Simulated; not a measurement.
# SiH₄ (singlet): correlated methods under varied settings at scale of all distances = 1.000

What do other methods and options give for SiH₄ (singlet) at this geometry, and how long do they take?

The runs use an electronic-structure code, Gaussian basis; the settings change from run to run.

13 further runs of the same task are left out: 2 for a known fault of the program, 8 that didn't finish, 3 set aside as unsound or not needed.

### Step 1. What is computed

The geometry derives from a PBE0/def2-TZVP stationary point (not a proven minimum). All distances are scaled together.

5 atoms, charge 0, spin multiplicity 1.

Atoms are counted from 1 here; the program's logs count them from 0.

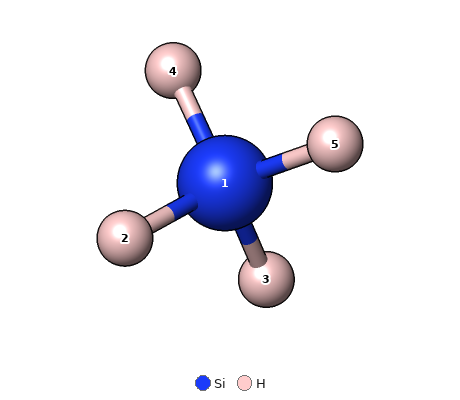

The geometry (silicon blue, hydrogen pink); atoms are numbered from 1 in the order of the file.

### Step 2. CCSD on UHF/6-31G

in.yaml reads:

```yaml
crystal:
  periodic: [false, false, false]
  atoms:
    - {symbol: Si, position_ang: [0.000000, 0.000000, 0.000000]}
    - {symbol: H, position_ang: [0.855850, 0.858745, 0.856831]}
    - {symbol: H, position_ang: [-0.859551, -0.854424, 0.857445]}
    - {symbol: H, position_ang: [-0.854730, 0.855535, -0.861149]}
    - {symbol: H, position_ang: [0.858431, -0.859856, -0.853127]}
basis:
  gaussian: {orbitals: 6-31G, fitting: {mean_field: def2-universal-jkfit}}
magnetization: {spin_polarized: true, initial_magnetization: 0}
correlation: {method: ccsd, electrons: valence, diis_vectors: 2}
```

Launch:

```bash
$ dft run in.yaml --threads 1 --pin off --events-out ev --progress --plain --max-ram 2393MiB
```

Output:

```text
Functional definition: HF
  name "HF"
  cite "Fock, Z. Phys. 61, 126 (1930) doi:10.1007/BF01340294"
  parent pbe
  exchange = exact_x
  correlation = 0
200 factors; integrals over basis functions are off by at most 8.1e-2 eV
mean field evaluation 1: about -7922.9444 eV, gradient 5.1e0 eV
mean field evaluation 2: about -7923.2248 eV, gradient 1.2e0 eV
mean field evaluation 4: about -7923.2443 eV, gradient 1.8e-4 eV
mean field evaluation 8: about -7923.2441 eV, gradient 1.3e-1 eV
mean field -7923.24429927 eV, -291.1738574302 hartree, gradient 8.1e-7 eV, S^2 0.000000; 0 other end points of the search recorded, 0 dependent functions left out
5 core orbitals not correlated: weight in the atoms' cores, before any rotation towards them, 1.000 or more for the frozen orbitals, at most 0.000 for the correlated occupied ones
reference -7923.24429927 eV, -291.1738574302 hartree; 4, 4 occupied and 12, 12 virtual orbitals, 200 factors
second order -1.67026569 eV of doubles, -0.00000000 eV of singles
cycle   1  -2.10172954 eV  change   -4.3e-1 eV  update   5.2e-2
cycle   2  -2.30640696 eV  change   -2.0e-1 eV  update   2.1e-2
cycle   3  -2.31168510 eV  change   -5.3e-3 eV  update   3.7e-3
cycle   4  -2.31198901 eV  change   -3.0e-4 eV  update   7.6e-4
cycle   5  -2.31203074 eV  change   -4.2e-5 eV  update   2.5e-4
cycle   6  -2.31206817 eV  change   -3.7e-5 eV  update   4.6e-5
cycle   7  -2.31207354 eV  change   -5.4e-6 eV  update   1.5e-5
cycle   8  -2.31207637 eV  change   -2.8e-6 eV  update   4.2e-6
Total energy: -7925.55637563 eV, -291.2588246694 hartree
```

Wall time 0.15 s (1 thread of Intel Xeon 6975P-C, shared host).

From the report: ⟨S²⟩ of the determinant 0.000 (pure singlet: 0.00); correlation -2.3121 eV; T1 0.008; largest double amplitude 0.04.

### Step 3. MP2 on RHF/6-31G

in.yaml, as its differences from that of step 2:

```diff
@@ -9,4 +9,5 @@
 basis:
-  gaussian: {orbitals: 6-31G, fitting: {mean_field: def2-universal-jkfit}}
-magnetization: {spin_polarized: true, initial_magnetization: 0}
-correlation: {method: ccsd, electrons: valence, diis_vectors: 2}
+  gaussian: {orbitals: 6-31G}
+magnetization: {spin_polarized: false}
+correlation: {method: mp2, electrons: valence}
+output: {forces: true}
```

Same command.

Output:

```text
Functional definition: HF
  name "HF"
  cite "Fock, Z. Phys. 61, 126 (1930) doi:10.1007/BF01340294"
  parent pbe
  exchange = exact_x
  correlation = 0
268 factors; integrals over basis functions are off by at most 1.8e-4 eV
mean field evaluation 1: about -7922.9405 eV, gradient 7.3e0 eV
mean field evaluation 2: about -7922.9434 eV, gradient 7.3e0 eV
mean field evaluation 4: about -7923.2438 eV, gradient 1.8e-1 eV
mean field evaluation 8: about -7923.2441 eV, gradient 2.7e-4 eV
mean field -7923.24408500 eV, -291.1738495560 hartree, gradient 1.4e-6 eV, S^2 0.000000; 0 other end points of the search recorded, 0 dependent functions left out
5 core orbitals not correlated: weight in the atoms' cores, before any rotation towards them, 1.000 or more for the frozen orbitals, at most 0.000 for the correlated occupied ones
reference -7923.24408500 eV, -291.1738495560 hartree; 4, 4 occupied and 12, 12 virtual orbitals, 268 factors
second order -1.67405678 eV of doubles, -0.00000000 eV of singles
the calculation of the forces begins
Total energy: -7924.91814178 eV, -291.2353700080 hartree
Atom 0 at     0.000000     0.000000     0.000000 Å, force     0.000000    -0.000000    -0.000003 eV/Å
Atom 1 at     0.855850     0.858745     0.856831 Å, force     0.212406     0.213124     0.212649 eV/Å
Atom 2 at    -0.859551    -0.854424     0.857445 Å, force    -0.213324    -0.212052     0.212802 eV/Å
Atom 3 at    -0.854730     0.855535    -0.861149 Å, force    -0.212125     0.212325    -0.213719 eV/Å
Atom 4 at     0.858431    -0.859856    -0.853127 Å, force     0.213044    -0.213398    -0.211728 eV/Å
Dipole moment:    -0.000000     0.000000     0.000000 e Å
```

It took 0.15 s on 1 thread of Intel Xeon 6975P-C, shared host.

### Step 4. CISD/6-31G

in.yaml, as its differences from that of step 3:

```diff
@@ -10,4 +10,3 @@
   gaussian: {orbitals: 6-31G}
-magnetization: {spin_polarized: false}
-correlation: {method: mp2, electrons: valence}
-output: {forces: true}
+correlation: {active_space: {ras: {orbitals: [4, 0, 12], electrons: 8, max_holes: 2, max_particles: 2}, fixed_orbitals: true}}
+accuracy: high
```

The command is unchanged.

Output:

```text
Functional definition: HF
  name "HF"
  cite "Fock, Z. Phys. 61, 126 (1930) doi:10.1007/BF01340294"
  parent pbe
  exchange = exact_x
  correlation = 0
483 factors; integrals over basis functions are off by at most 3.2e-9 eV
mean field evaluation 1: about -7922.9402 eV, gradient 7.3e0 eV
mean field evaluation 2: about -7922.9435 eV, gradient 7.3e0 eV
mean field evaluation 4: about -7923.2439 eV, gradient 1.8e-1 eV
mean field evaluation 8: about -7923.2442 eV, gradient 2.8e-4 eV
mean field -7923.24422827 eV, -291.1738548212 hartree, gradient 5.5e-9 eV, S^2 0.000000; 0 other end points of the search recorded, 0 dependent functions left out
reference -7923.24422827 eV, -291.1738548212 hartree; 9, 9 occupied and 12, 12 virtual orbitals, 483 factors
state -7925.46979480 eV, -291.2556428827 hartree
Total energy: -7925.46979480 eV, -291.2556428827 hartree
```

Run time: 0.21 s. Hardware: 1 thread of Intel Xeon 6975P-C, shared host.

From the report: 889 determinants.

### Step 5. HF/6-31G

in.yaml, as its differences from that of step 4:

```diff
@@ -10,3 +10,5 @@
   gaussian: {orbitals: 6-31G}
-correlation: {active_space: {ras: {orbitals: [4, 0, 12], electrons: 8, max_holes: 2, max_particles: 2}, fixed_orbitals: true}}
-accuracy: high
+magnetization: {spin_polarized: true, initial_magnetization: 0}
+hamiltonian: {xc: hf}
+scf: {lower_state_search: off}
+output: {forces: true, orbitals: {seedname: orbitals}}
```

Launched as before.

Output:

```text
Functional definition: HF
  name "HF"
  cite "Fock, Z. Phys. 61, 126 (1930) doi:10.1007/BF01340294"
  parent pbe
  exchange = exact_x
  correlation = 0
these checks for a lower state are left out or cut short: stability, starts, cluster_reference, orbital_swaps, neighbouring_geometries, increment
268 factors; integrals over basis functions are off by at most 1.8e-4 eV
mean field evaluation 1: about -7922.9405 eV, gradient 5.1e0 eV
mean field evaluation 2: about -7922.9434 eV, gradient 5.1e0 eV
mean field evaluation 4: about -7923.2438 eV, gradient 1.3e-1 eV
mean field evaluation 8: about -7923.2441 eV, gradient 2.1e-6 eV
mean field -7923.24408500 eV, -291.1738495560 hartree, gradient 2.1e-6 eV, S^2 0.000000; 0 other end points of the search recorded, 0 dependent functions left out
the calculation of the forces begins
reference -7923.24408500 eV, -291.1738495560 hartree; 9, 9 occupied and 12, 12 virtual orbitals, 268 factors
Total energy: -7923.24408500 eV, -291.1738495560 hartree
Atom 0 at     0.000000     0.000000     0.000000 Å, force     0.000000    -0.000000    -0.000003 eV/Å
Atom 1 at     0.855850     0.858745     0.856831 Å, force     0.079287     0.079555     0.079377 eV/Å
Atom 2 at    -0.859551    -0.854424     0.857445 Å, force    -0.079629    -0.079154     0.079434 eV/Å
Atom 3 at    -0.854730     0.855535    -0.861149 Å, force    -0.079180     0.079255    -0.079776 eV/Å
Atom 4 at     0.858431    -0.859856    -0.853127 Å, force     0.079523    -0.079655    -0.079033 eV/Å
Dipole moment:    -0.000000     0.000000     0.000000 e Å
Checks for a lower state left out: stability, starts, cluster_reference, orbital_swaps, neighbouring_geometries, increment
```

Run time: 0.12 s. Hardware: 1 thread of Intel Xeon 6975P-C, shared host.

From the report: ⟨S²⟩ of the determinant 0.000 (pure singlet: 0.00).

### Step 6. CCSD(T) on RHF/def2-mTZVP

in.yaml, as its differences from that of step 5:

```diff
@@ -9,6 +9,4 @@
 basis:
-  gaussian: {orbitals: 6-31G}
-magnetization: {spin_polarized: true, initial_magnetization: 0}
-hamiltonian: {xc: hf}
-scf: {lower_state_search: off}
-output: {forces: true, orbitals: {seedname: orbitals}}
+  gaussian: {orbitals: def2-mTZVP}
+magnetization: {spin_polarized: false}
+correlation: {method: ccsd_t, electrons: all}
```

The command is unchanged.

Output:

```text
Functional definition: HF
  name "HF"
  cite "Fock, Z. Phys. 61, 126 (1930) doi:10.1007/BF01340294"
  parent pbe
  exchange = exact_x
  correlation = 0
329 factors; integrals over basis functions are off by at most 5.8e-4 eV
mean field evaluation 1: about -7924.4946 eV, gradient 9.7e0 eV
mean field evaluation 2: about -7924.4942 eV, gradient 9.7e0 eV
mean field evaluation 4: about -7925.0898 eV, gradient 2.8e-1 eV
mean field evaluation 8: about -7925.0903 eV, gradient 2.2e-6 eV
mean field evaluation 16: about -7925.0903 eV, gradient 1.3e-3 eV
mean field -7925.09031521 eV, -291.2416972647 hartree, gradient 2.4e-6 eV, S^2 0.000000; 1 other end points of the search recorded, 0 dependent functions left out
reference -7925.09031521 eV, -291.2416972647 hartree; 9, 9 occupied and 25, 25 virtual orbitals, 329 factors
second order -3.18019887 eV of doubles, -0.00000000 eV of singles
cycle   1  -3.62844148 eV  change   -4.5e-1 eV  update   5.4e-2
cycle   2  -3.84900669 eV  change   -2.2e-1 eV  update   2.1e-2
cycle   3  -3.85096341 eV  change   -2.0e-3 eV  update   4.2e-3
cycle   4  -3.85091339 eV  change    5.0e-5 eV  update   1.1e-3
cycle   5  -3.85079726 eV  change    1.2e-4 eV  update   2.8e-4
cycle   6  -3.85072015 eV  change    7.7e-5 eV  update   5.2e-5
cycle   7  -3.85073372 eV  change   -1.4e-5 eV  update   1.3e-5
perturbative correction -0.07777242 eV, -0.0028580837 hartree
Total energy: -7929.01882135 eV, -291.3860672024 hartree
```

It took 0.24 s on 1 thread of Intel Xeon 6975P-C, shared host.

From the report: correlation -3.9285 eV; T1 0.009; largest double amplitude 0.03.

### Step 7. CISDT/6-31G*

in.yaml, as its differences from that of step 6:

```diff
@@ -9,4 +9,3 @@
 basis:
-  gaussian: {orbitals: def2-mTZVP}
-magnetization: {spin_polarized: false}
-correlation: {method: ccsd_t, electrons: all}
+  gaussian: {orbitals: "6-31G*"}
+correlation: {active_space: {ras: {orbitals: [4, 0, 18], electrons: 8, max_holes: 3, max_particles: 3}, fixed_orbitals: true}}
```

The command is unchanged.

Output:

```text
Functional definition: HF
  name "HF"
  cite "Fock, Z. Phys. 61, 126 (1930) doi:10.1007/BF01340294"
  parent pbe
  exchange = exact_x
  correlation = 0
293 factors; integrals over basis functions are off by at most 6.9e-4 eV
mean field evaluation 1: about -7924.1485 eV, gradient 9.1e0 eV
mean field evaluation 2: about -7924.1540 eV, gradient 9.1e0 eV
mean field evaluation 4: about -7924.6355 eV, gradient 2.9e-1 eV
mean field evaluation 8: about -7924.6360 eV, gradient 2.6e-5 eV
mean field -7924.63597156 eV, -291.2250004437 hartree, gradient 2.4e-6 eV, S^2 0.000000; 0 other end points of the search recorded, 0 dependent functions left out
reference -7924.63597156 eV, -291.2250004437 hartree; 9, 9 occupied and 18, 18 virtual orbitals, 293 factors
state -7927.50270919 eV, -291.3303511083 hartree
Total energy: -7927.50270919 eV, -291.3303511083 hartree
```

It took 0.51 s on 1 thread of Intel Xeon 6975P-C, shared host.

From the report: 36,591 determinants.

### Step 8. MRCISD+Q(relaxed)(6,3)/6-31G

in.yaml, as its differences from that of step 7:

```diff
@@ -9,3 +9,4 @@
 basis:
-  gaussian: {orbitals: "6-31G*"}
-correlation: {active_space: {ras: {orbitals: [4, 0, 18], electrons: 8, max_holes: 3, max_particles: 3}, fixed_orbitals: true}}
+  gaussian: {orbitals: 6-31G}
+correlation: {method: fic_mrcisd_q_relaxed, electrons: all, active_space: {window: {electrons: 6, orbitals: 3}}}
+scf: {lower_state_search: full}
```

Launched as before.

Output:

```text
Functional definition: HF
  name "HF"
  cite "Fock, Z. Phys. 61, 126 (1930) doi:10.1007/BF01340294"
  parent pbe
  exchange = exact_x
  correlation = 0
268 factors; integrals over basis functions are off by at most 1.8e-4 eV
mean field evaluation 1: about -7922.9405 eV, gradient 7.3e0 eV
mean field evaluation 2: about -7922.9434 eV, gradient 7.3e0 eV
mean field evaluation 4: about -7923.2438 eV, gradient 1.8e-1 eV
mean field evaluation 8: about -7923.2441 eV, gradient 2.7e-4 eV
mean field -7923.24408500 eV, -291.1738495560 hartree, gradient 1.4e-6 eV, S^2 0.000000; 0 other end points of the search recorded, 0 dependent functions left out
reference -7923.24408500 eV, -291.1738495560 hartree; 9, 9 occupied and 12, 12 virtual orbitals, 268 factors
state -7923.24408500 eV, -291.1738495560 hartree
contracted CI cycle   1: correlation 0.00000000 eV, 0.0000000000 hartree, residual 1.13e1 eV
contracted CI cycle   2: correlation -2.20101035 eV, -0.0808856385 hartree, residual 2.93e0 eV
contracted CI cycle   3: correlation -2.30109546 eV, -0.0845636984 hartree, residual 1.02e0 eV
contracted CI cycle   4: correlation -2.31012667 eV, -0.0848955892 hartree, residual 1.67e-1 eV
contracted CI cycle   5: correlation -2.31054291 eV, -0.0849108858 hartree, residual 3.52e-2 eV
contracted CI cycle   6: correlation -2.31055848 eV, -0.0849114581 hartree, residual 1.14e-2 eV
contracted CI cycle   7: correlation -2.31055957 eV, -0.0849114982 hartree, residual 2.93e-3 eV
contracted CI cycle   8: correlation -2.31055967 eV, -0.0849115016 hartree, residual 7.74e-4 eV
state -7923.24408500 eV, -291.1738495560 hartree; corrected -7925.68554436 eV, -291.2635715328 hartree
WARN: 3 active orbitals are nearly empty or full. The corrections depend on them more than the energy does, and are more stable in an active space without them
Total energy: -7925.68554436 eV, -291.2635715328 hartree
```

Wall time 0.36 s (1 thread of Intel Xeon 6975P-C, shared host).

From the report: 1 determinant; active occupations 2.00, 2.00, 2.00. The report marks this result as in doubt.

### Step 9. NEVPT2(4,5)/def2-mTZVP

in.yaml, as its differences from that of step 8:

```diff
@@ -9,4 +9,4 @@
 basis:
-  gaussian: {orbitals: 6-31G}
-correlation: {method: fic_mrcisd_q_relaxed, electrons: all, active_space: {window: {electrons: 6, orbitals: 3}}}
-scf: {lower_state_search: full}
+  gaussian: {orbitals: def2-mTZVP}
+correlation: {method: sc_nevpt2, electrons: outside_noble_gas, active_space: {window: {electrons: 4, orbitals: 5}}}
+scf: {lower_state_search: light}
```

Launched as before.

Output:

```text
Functional definition: HF
  name "HF"
  cite "Fock, Z. Phys. 61, 126 (1930) doi:10.1007/BF01340294"
  parent pbe
  exchange = exact_x
  correlation = 0
329 factors; integrals over basis functions are off by at most 5.8e-4 eV
mean field evaluation 1: about -7924.4946 eV, gradient 9.7e0 eV
mean field evaluation 2: about -7924.4942 eV, gradient 9.7e0 eV
mean field evaluation 4: about -7925.0898 eV, gradient 2.8e-1 eV
mean field evaluation 8: about -7925.0903 eV, gradient 2.2e-6 eV
mean field -7925.09031521 eV, -291.2416972647 hartree, gradient 2.4e-6 eV, S^2 0.000000; 0 other end points of the search recorded, 0 dependent functions left out
reference -7925.09031521 eV, -291.2416972647 hartree; 9, 9 occupied and 25, 25 virtual orbitals, 329 factors
state -7925.97123269 eV, -291.2740703853 hartree
state -7925.97123269 eV, -291.2740703853 hartree; corrected -7927.50289301 eV, -291.3303578638 hartree
Total energy: -7927.50289301 eV, -291.3303578638 hartree
```

It took 0.81 s on 1 thread of Intel Xeon 6975P-C, shared host.

From the report: 100 determinants; active occupations 1.98, 1.98, 0.02, 0.02, 0.00.

### Step 10. BCCD(T)/cc-pVDZ

in.yaml, as its differences from that of step 9:

```diff
@@ -9,4 +9,6 @@
 basis:
-  gaussian: {orbitals: def2-mTZVP}
-correlation: {method: sc_nevpt2, electrons: outside_noble_gas, active_space: {window: {electrons: 4, orbitals: 5}}}
-scf: {lower_state_search: light}
+  gaussian: {orbitals: cc-pVDZ, point_charges: [{charge: 0.50, position_ang: [4.430, 0.134, 0.158]}]}
+magnetization: {spin_polarized: true, initial_magnetization: 0}
+hamiltonian: {xc: {name: PBE0}}
+correlation: {method: bccd_t, electrons: outside_noble_gas}
+accuracy: high
```

Launched as before.

Output:

```text
Functional definition: PBE0
  name "PBE0"
  cite "Adamo & Barone, J. Chem. Phys. 110, 6158 (1999) doi:10.1063/1.478522"
  cite "Perdew, Burke & Ernzerhof, Phys. Rev. Lett. 77, 3865 (1996) doi:10.1103/PhysRevLett.77.3865"
  parent pbe
  parameter a = 0.25
  parameter kappa = 0.804
  parameter beta = 0.06672455060314922
  exchange = (1 - a)*pbe_x(kappa = kappa, mu = beta*pi^2/3) + a*exact_x
  correlation = pbe_c(beta = beta)
861 factors; integrals over basis functions are off by at most 2.8e-9 eV
mean field evaluation 1: about -7938.4784 eV, gradient 4.5e0 eV
mean field evaluation 2: about -7938.5510 eV, gradient 4.3e0 eV
mean field evaluation 4: about -7938.7093 eV, gradient 4.0e-1 eV
mean field evaluation 8: about -7938.7107 eV, gradient 9.4e-4 eV
mean field evaluation 16: about -7938.7107 eV, gradient 5.6e-8 eV
mean field -7938.71073590 eV, -291.7422384928 hartree, gradient 5.6e-8 eV, S^2 0.000000; 0 other end points of the search recorded, 0 dependent functions left out
5 core orbitals not correlated: weight in the atoms' cores, before any rotation towards them, 1.000 or more for the frozen orbitals, at most 0.000 for the correlated occupied ones
reference -7924.93764315 eV, -291.2360866700 hartree; 4, 4 occupied and 29, 29 virtual orbitals, 861 factors
second order -3.28881129 eV of doubles, -0.12054657 eV of singles
cycle   1  -3.97737815 eV  change   -5.7e-1 eV  update   4.9e-2
cycle   2  -4.16186912 eV  change   -1.8e-1 eV  update   1.4e-2
cycle   3  -4.17144860 eV  change   -9.6e-3 eV  update   2.7e-3
cycle   4  -4.17169159 eV  change   -2.4e-4 eV  update   7.9e-4
cycle   5  -4.17155553 eV  change    1.4e-4 eV  update   2.3e-4
cycle   6  -4.17156574 eV  change   -1.0e-5 eV  update   5.8e-5
cycle   7  -4.17156926 eV  change   -3.5e-6 eV  update   1.3e-5
cycle   8  -4.17156945 eV  change   -1.9e-7 eV  update   2.0e-6
cycle   9  -4.17156891 eV  change    5.4e-7 eV  update   3.6e-7
cycle  10  -4.17156894 eV  change   -3.4e-8 eV  update   1.0e-7
cycle  11  -4.17156892 eV  change    2.6e-8 eV  update   3.1e-8
cycle  12  -4.17156893 eV  change   -9.6e-9 eV  update   1.5e-8
cycle  13  -4.17156913 eV  change   -2.1e-7 eV  update   7.7e-8
cycle  14  -4.17156918 eV  change   -4.5e-8 eV  update   2.4e-8
cycle  15  -4.17156918 eV  change   -4.6e-9 eV  update   5.8e-9
cycle  16  -4.17156918 eV  change    1.7e-9 eV  update   1.8e-9
cycle  17  -4.17156918 eV  change   8.8e-10 eV  update  4.1e-10
cycle  18  -4.17156918 eV  change   1.9e-10 eV  update  1.0e-10
perturbative correction -0.06939921 eV, -0.0025503741 hartree
Total energy: -7929.17861154 eV, -291.3919393838 hartree
```

It took 2.1 s on 1 thread of Intel Xeon 6975P-C, shared host.

From the report: ⟨S²⟩ of the determinant 0.000 (pure singlet: 0.00); correlation -4.2410 eV; largest double amplitude 0.03.

### Step 11. All runs side by side

Where basis and cores are those of an earlier FCI/6-31G run (-7925.5878 eV), and the state is the same kind, the miss against it is given. † marks a result that the program doubts.

```csv
level,correlated,functions,energy (eV),from FCI (meV),time
CCSD on UHF/6-31G,valence,21,-7925.5564,31.5,0.15 s
MP2 on RHF/6-31G,valence,21,-7924.9181,669.7,0.15 s
CISD/6-31G,outside noble gas,21,-7925.4698,118.1,0.21 s
HF/6-31G,,21,-7923.2441,2343.8,0.12 s
CCSD(T) on RHF/def2-mTZVP,all,34,-7929.0188,,0.24 s
CISDT/6-31G*,outside noble gas,27,-7927.5027,,0.51 s
"MRCISD+Q(relaxed)(6,3)/6-31G †",all,21,-7925.6855,,0.36 s
"NEVPT2(4,5)/def2-mTZVP",outside noble gas,34,-7927.5029,,0.81 s
"BCCD(T)/cc-pVDZ (beside a point charge, on PBE0 orbitals)",outside noble gas,38,-7929.1786,,2.1 s
```

### Step 12. Outcome

```
quantity                                                             value
    runs                                                                 9
quickest                                                  HF/6-31G, 0.12 s
 slowest  BCCD(T)/cc-pVDZ (beside a point charge, on PBE0 orbitals), 2.1 s
```

What this shows: Total energies in different bases, with other cores or another treatment of relativity can't be set against each other. BCCD(T)/cc-pVDZ (beside a point charge, on PBE0 orbitals) took 17 times as long as HF/6-31G; the jobs differ in more than the method. Among the correlated runs with a miss given, it spans +31 to +670 meV. Hartree-Fock, CASSCF and CASCI lack dynamic correlation by design.
